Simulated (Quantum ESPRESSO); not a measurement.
# Infrared lines of ScF₃

ScF₃, cubic, space group Pm3̄m (No. 221), with a = 3.970 Å. Zone-centre modes computed with LDA in Quantum ESPRESSO (a plane-wave cutoff of 1143 eV and 6 × 6 × 6 k-points), at the computed lattice constants. Each line is drawn with a width of 6 cm⁻¹, chosen for the plot; the lines are those of transverse modes, and the longitudinal ones of polar modes lie higher.

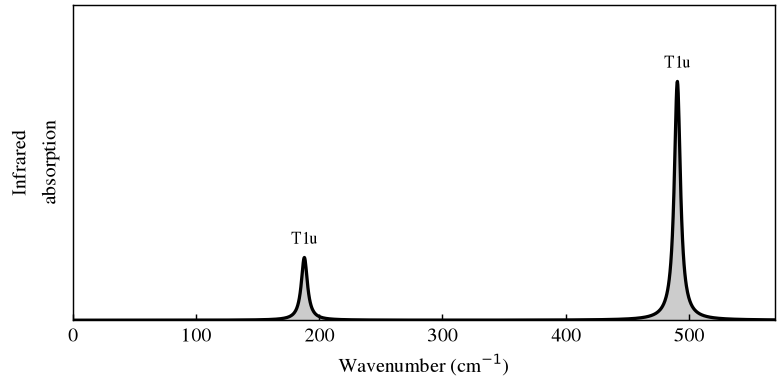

The primitive cell has four atoms, so there are 9 optical modes at the zone centre; they fall on three frequencies. The strongest infrared line is the T1u one at 490.6 cm⁻¹.

```
frequency (cm⁻¹)  modes  symmetry  infrared (strongest = 100)
           124.4      3       T2u                           0
           188.0      3       T1u                          26
           490.6      3       T1u                         100
```

Wall times in the study that this comes from, which may hold more runs than are used here (LDA, ScF3, 4 atoms, k-mesh 6×6×6, cutoff 84 Ry), on shared hosts:

| program | run | hardware | wall time |
| --- | --- | --- | --- |
| Quantum ESPRESSO's pw.x | SCF | 4 MPI ranks of Intel Xeon Platinum 8559C (Emerald Rapids) | 13 s |
| Quantum ESPRESSO's ph.x | phonons by linear response | 4 MPI ranks of Intel Xeon Platinum 8559C (Emerald Rapids) | 5 min |
| Quantum ESPRESSO's dynmat.x | zone-centre modes, IR and Raman | 1 thread of Intel Xeon Platinum 8559C (Emerald Rapids) | 0.59 s |

Each time is that of one step. Some steps read the files of earlier runs, which need not all be listed here.

[This study's Quantum ESPRESSO runs used version 7.5.]
